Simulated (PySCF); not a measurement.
# cyclohexene (C6H10): electronic excitations at several levels of theory, part 2 of 2

PySCF 2.14.0. Atoms count from 0. The steps go on from the part before.

### Step 6. Ultraviolet spectrum: PBE0/def2-SVPD

The job: settings as JSON, then the geometry in Å.

```
{"job": {"kind": "uv", "xc": "PBE0", "basis": "def2-SVPD", "ip": true}, "charge": 0, "multiplicity": 1}
C     -0.106721     1.444809     0.548652
C      1.130337     0.938449     0.486199
C      1.433878    -0.436852    -0.031696
C      0.248365    -1.043246    -0.775479
C     -1.049755    -0.811932    -0.011295
C     -1.332434     0.679367     0.143904
H     -0.248055     2.467226     0.915924
H      1.975403     1.547877     0.824782
H      2.321097    -0.398886    -0.686773
H      1.728196    -1.087567     0.814169
H      0.166912    -0.572799    -1.771522
H      0.413779    -2.118048    -0.951023
H     -0.962394    -1.268817     0.990466
H     -1.893743    -1.312787    -0.511362
H     -2.133320     0.844053     0.884973
H     -1.725898     1.095201    -0.803476
```

Level: TDDFT PBE0/def2-SVPD, vertical, gas phase, core orbitals frozen in the response.

What it wrote:

```text
coarse grid: 12720 points
cycle   1  E = -234.1284167138  dE =  5.645e-01  |g| = 3.661e-01  |ddm| = 7.106e+00
cycle   2  E = -234.1145554265  dE =  1.386e-02  |g| = 4.460e-01  |ddm| = 1.812e+00
cycle   3  E = -234.1681226074  dE = -5.357e-02  |g| = 3.443e-02  |ddm| = 9.191e-01
cycle   4  E = -234.1683842442  dE = -2.616e-04  |g| = 8.274e-03  |ddm| = 1.584e-01
cycle   5  E = -234.1683996278  dE = -1.538e-05  |g| = 3.068e-03  |ddm| = 3.355e-02
cycle   6  E = -234.1684020973  dE = -2.469e-06  |g| = 2.941e-04  |ddm| = 7.201e-03
final grid: 120968 points
cycle   7  E = -234.2054851905  dE = -3.287e-05  |g| = 7.276e-03  |ddm| = 1.629e-01
cycle   8  E = -234.2054775120  dE =  7.679e-06  |g| = 9.141e-03  |ddm| = 3.745e-02
cycle   9  E = -234.2054997327  dE = -2.222e-05  |g| = 4.349e-04  |ddm| = 1.958e-02
cycle  10  E = -234.2054997776  dE = -4.493e-08  |g| = 7.365e-05  |ddm| = 2.023e-03
cycle  11  E = -234.2054997785  dE = -9.098e-10  |g| = 4.704e-05  |ddm| = 2.992e-04
cycle  12  E = -234.2054997791  dE = -5.821e-10  |g| = 3.173e-06  |ddm| = 1.091e-04
converged SCF energy = -234.2054997791

Static polarisability (au): isotropic 69.366, principal 56.756 70.535 80.807

Singlet excitations
state   eV       nm        f      main configurations
  1   6.4302    192.8   0.02121   H->L 0.50, H->L+1 0.47
  2   7.0020    177.1   0.20542   H->L 0.43, H->L+1 0.37, H->L+3 0.15
  3   7.2643    170.7   0.00170   H->L+2 0.97
  4   7.4671    166.0   0.08315   H->L+3 0.75, H->L+1 0.14
  5   7.5155    165.0   0.00668   H->L+4 0.98
  6   7.5544    164.1   0.00002   H-1->L 0.89
  7   7.9661    155.6   0.00034   H-2->L 0.81, H->L+6 0.10
  8   8.0257    154.5   0.02633   H->L+5 0.91
  9   8.0617    153.8   0.00403   H->L+6 0.87, H-2->L 0.10
 10   8.2984    149.4   0.00105   H-1->L+1 0.89, H-1->L 0.09

Triplet excitations (Tamm-Dancoff, eV): 4.2550 6.3692 7.1731 7.1928
Vertical ionisation energy (delta-SCF) = 8.9118 eV
```

Run time: 52 s. Hardware: 1 thread of Arm Neoverse V2, shared host; peak memory 0.83 GiB.

This run: HOMO -6.85 eV, LUMO 0.52 eV; lowest singlet 6.43 eV.

### Step 7. TDDFT and polarisability: BHandHLYP/def2-SVPD

Settings changed since step 6:

```diff
@@ -1,2 +1,2 @@
-{"job": {"kind": "uv", "xc": "PBE0", "basis": "def2-SVPD", "ip": true}, "charge": 0, "multiplicity": 1}
+{"job": {"kind": "uv", "xc": "BHandHLYP", "basis": "def2-SVPD", "ip": true}, "charge": 0, "multiplicity": 1}
 C     -0.106721     1.444809     0.548652
```

Level: TDDFT BHandHLYP/def2-SVPD, vertical, gas phase, core orbitals frozen in the response.

What it wrote:

```text
coarse grid: 12720 points
cycle   1  E = -234.2732859104  dE =  7.937e-01  |g| = 2.943e-01  |ddm| = 7.133e+00
cycle   2  E = -234.2915795306  dE = -1.829e-02  |g| = 1.971e-01  |ddm| = 1.314e+00
cycle   3  E = -234.3014384888  dE = -9.859e-03  |g| = 5.280e-02  |ddm| = 5.077e-01
cycle   4  E = -234.3021877170  dE = -7.492e-04  |g| = 5.962e-03  |ddm| = 1.745e-01
cycle   5  E = -234.3021967640  dE = -9.047e-06  |g| = 1.722e-03  |ddm| = 2.222e-02
final grid: 120968 points
cycle   6  E = -234.3356767117  dE = -2.054e-05  |g| = 3.112e-03  |ddm| = 1.104e-01
cycle   7  E = -234.3356770961  dE = -3.844e-07  |g| = 2.923e-03  |ddm| = 1.684e-02
cycle   8  E = -234.3356792926  dE = -2.197e-06  |g| = 1.288e-04  |ddm| = 6.073e-03
cycle   9  E = -234.3356792971  dE = -4.557e-09  |g| = 5.715e-05  |ddm| = 7.878e-04
cycle  10  E = -234.3356792979  dE = -8.045e-10  |g| = 1.391e-05  |ddm| = 2.106e-04
converged SCF energy = -234.3356792979

Static polarisability (au): isotropic 68.088, principal 55.908 68.746 79.609

Singlet excitations
state   eV       nm        f      main configurations
  1   6.6766    185.7   0.02908   H->L 0.86, H->L+3 0.09
  2   7.1385    173.7   0.26351   H->L+1 0.92
  3   7.5992    163.2   0.00135   H->L+2 0.90
  4   7.7933    159.1   0.05833   H->L+3 0.72, H->L+5 0.13, H->L 0.09
  5   7.9543    155.9   0.00779   H->L+4 0.93
  6   8.1520    152.1   0.00133   H-1->L+1 0.54, H-1->L 0.28, H-1->L+3 0.08
  7   8.3978    147.6   0.00516   H->L+6 0.85
  8   8.4171    147.3   0.02888   H->L+5 0.78, H->L+3 0.15
  9   8.6817    142.8   0.00060   H-2->L+1 0.44, H-2->L 0.37
 10   8.7985    140.9   0.04559   H->L+7 0.84

Triplet excitations (Tamm-Dancoff, eV): 4.1919 6.5915 7.5124 7.6328
Vertical ionisation energy (delta-SCF) = 8.8112 eV
```

It took 50 s on 1 thread of Arm Neoverse V2, shared host; peak memory 0.83 GiB.

Key values: HOMO -7.83 eV, LUMO 1.23 eV; lowest singlet 6.68 eV.

### Step 8. Excited states and response: CAM-B3LYP/def2-SVPD

Settings changed since step 7:

```diff
@@ -1,2 +1,2 @@
-{"job": {"kind": "uv", "xc": "BHandHLYP", "basis": "def2-SVPD", "ip": true}, "charge": 0, "multiplicity": 1}
+{"job": {"kind": "uv", "xc": "CAM-B3LYP", "basis": "def2-SVPD", "ip": true}, "charge": 0, "multiplicity": 1}
 C     -0.106721     1.444809     0.548652
```

Method: TDDFT CAM-B3LYP/def2-SVPD, vertical, gas phase, core orbitals frozen in the response.

What it wrote:

```text
coarse grid: 12720 points
cycle   1  E = -234.2690920523  dE =  7.745e-01  |g| = 2.851e-01  |ddm| = 8.129e+00
cycle   2  E = -234.2798694494  dE = -1.078e-02  |g| = 2.357e-01  |ddm| = 1.245e+00
cycle   3  E = -234.2942620866  dE = -1.439e-02  |g| = 3.428e-02  |ddm| = 5.611e-01
cycle   4  E = -234.2945792590  dE = -3.172e-04  |g| = 7.161e-03  |ddm| = 1.323e-01
cycle   5  E = -234.2945921232  dE = -1.286e-05  |g| = 2.056e-03  |ddm| = 2.504e-02
cycle   6  E = -234.2945932331  dE = -1.110e-06  |g| = 3.782e-04  |ddm| = 5.042e-03
final grid: 120968 points
cycle   7  E = -234.3461030136  dE = -3.425e-05  |g| = 3.036e-03  |ddm| = 1.179e-01
cycle   8  E = -234.3461034071  dE = -3.934e-07  |g| = 2.909e-03  |ddm| = 1.863e-02
cycle   9  E = -234.3461055962  dE = -2.189e-06  |g| = 1.586e-04  |ddm| = 6.692e-03
cycle  10  E = -234.3461056033  dE = -7.140e-09  |g| = 6.444e-05  |ddm| = 9.760e-04
cycle  11  E = -234.3461056044  dE = -1.073e-09  |g| = 1.838e-05  |ddm| = 2.179e-04
cycle  12  E = -234.3461056045  dE = -9.288e-11  |g| = 2.668e-06  |ddm| = 4.810e-05
converged SCF energy = -234.3461056045

Static polarisability (au): isotropic 69.008, principal 56.756 69.871 80.398

Singlet excitations
state   eV       nm        f      main configurations
  1   6.6035    187.8   0.02804   H->L 0.84, H->L+3 0.10
  2   7.0769    175.2   0.24836   H->L+1 0.89
  3   7.5339    164.6   0.00125   H->L+2 0.89
  4   7.7462    160.1   0.05552   H->L+3 0.66, H->L+5 0.17
  5   7.8049    158.9   0.00086   H-1->L+1 0.53, H-1->L 0.36
  6   7.8744    157.5   0.00744   H->L+4 0.91
  7   8.2919    149.5   0.00040   H-2->L 0.36, H-2->L+1 0.36, H->L+6 0.16
  8   8.3724    148.1   0.00467   H->L+6 0.69, H-2->L 0.09
  9   8.3773    148.0   0.03230   H->L+5 0.75, H->L+3 0.18
 10   8.5855    144.4   0.00137   H-1->L 0.60, H-1->L+1 0.31

Triplet excitations (Tamm-Dancoff, eV): 4.2922 6.5285 7.4454 7.4468
Vertical ionisation energy (delta-SCF) = 9.0089 eV
```

Wall time 64 s (1 thread of Arm Neoverse V2, shared host); peak memory 0.89 GiB.

Key values: HOMO -8.17 eV, LUMO 1.38 eV; lowest singlet 6.60 eV.

### Step 9. Comparing the runs: electronic excitations

Excitations and ground-state properties, with basis size and wall time:

| run | lowest singlet (eV) | brightest (eV) | f | gap (eV) | α (Å³) | μ (D) | functions | time |
| --- | --- | --- | --- | --- | --- | --- | --- | --- |
| LDA/def2-SVPD | 5.85 | 6.60 | 0.121 | 5.22 | 10.74 | 0.39 | 200 | 38 s |
| PBE/def2-SVPD | 5.81 | 6.90 | 0.149 | 5.29 | 10.60 | 0.36 | 200 | 59 s |
| B3LYP/def2-SVPD | 6.19 | 6.84 | 0.155 | 6.91 | 10.37 | 0.34 | 200 | 55 s |
| PBE0/def2-SVPD | 6.43 | 7.00 | 0.205 | 7.38 | 10.28 | 0.35 | 200 | 52 s |
| BHandHLYP/def2-SVPD | 6.68 | 7.14 | 0.264 | 9.06 | 10.09 | 0.32 | 200 | 50 s |
| CAM-B3LYP/def2-SVPD | 6.60 | 7.08 | 0.248 | 9.55 | 10.23 | 0.33 | 200 | 64 s |

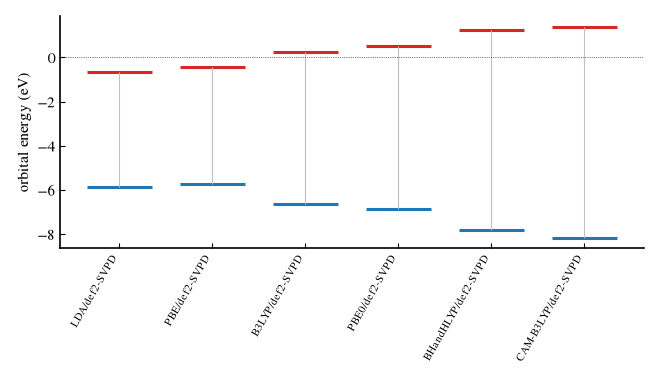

HOMO (blue) and LUMO (red) run by run.

Measured dipole: 0.33 D (gas; NIST CCCBDB Release 22 (SRD 101), experimental dipoles).

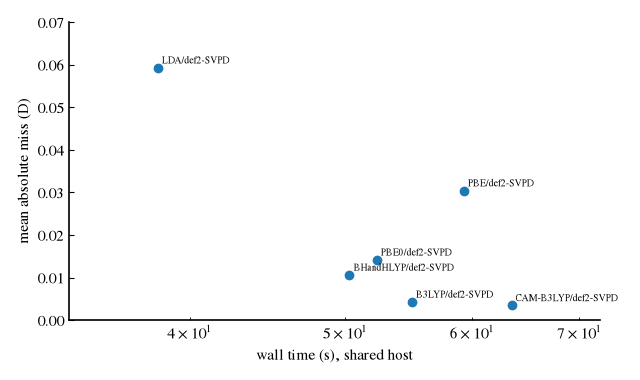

Cost against miss for the measured dipole.

### Step 10. Outcome

This closing draws on all 2 parts.

```
                                quantity                        value
                             point group                           C2
    rotational constants (main isotopes)         4.76, 4.56, 2.57 GHz
          lowest singlet (LDA/def2-SVPD)  5.85 eV (212 nm), f = 0.013
brightest single state of those computed  state 2, 6.60 eV, f = 0.121
                          lowest triplet                      4.57 eV
       vertical ionisation energy (ΔSCF)                      9.02 eV
             range of the lowest singlet              5.81 to 6.68 eV
```

What this shows: Single values in the summary come from the first run of each kind that ended normally (LDA/def2-SVPD), which need not be the best level. The start was shaken at random, so part of the energy gained undoes that. Relaxing lowered the energy by 1.100 eV in 9 steps; the close pair that moved most is C2–C3, from 1.391 to 1.525 Å. The first singlet state (HOMO→LUMO+1 0.75, HOMO→LUMO 0.24) lies at 5.85 eV and is weak; of the 10 states computed, the strongest absorption comes from state 2 at 6.60 eV. The lowest triplet lies 1.27 eV below the lowest singlet (triplets in Tamm-Dancoff, singlets in full TDDFT). The orbital energy would give 5.87 eV for ionisation, ΔSCF gives 9.02 eV. The dipole moment, 0.39 D, compares with 0.33 D measured (one conformer here). The lowest singlet runs from 5.81 eV (PBE/def2-SVPD) to 6.68 eV (BHandHLYP/def2-SVPD), while the orbital gap spans 5.22 to 9.55 eV: the excitation energy moves far less from run to run than the orbital gap does. The lowest state need not be the same one in every run. For the measured dipole, CAM-B3LYP/def2-SVPD misses least (0.00 D, 64 s) and LDA/def2-SVPD most (0.06 D, 38 s). One molecule ranks no method: errors cancel, and vibration and temperature are missing from all runs.
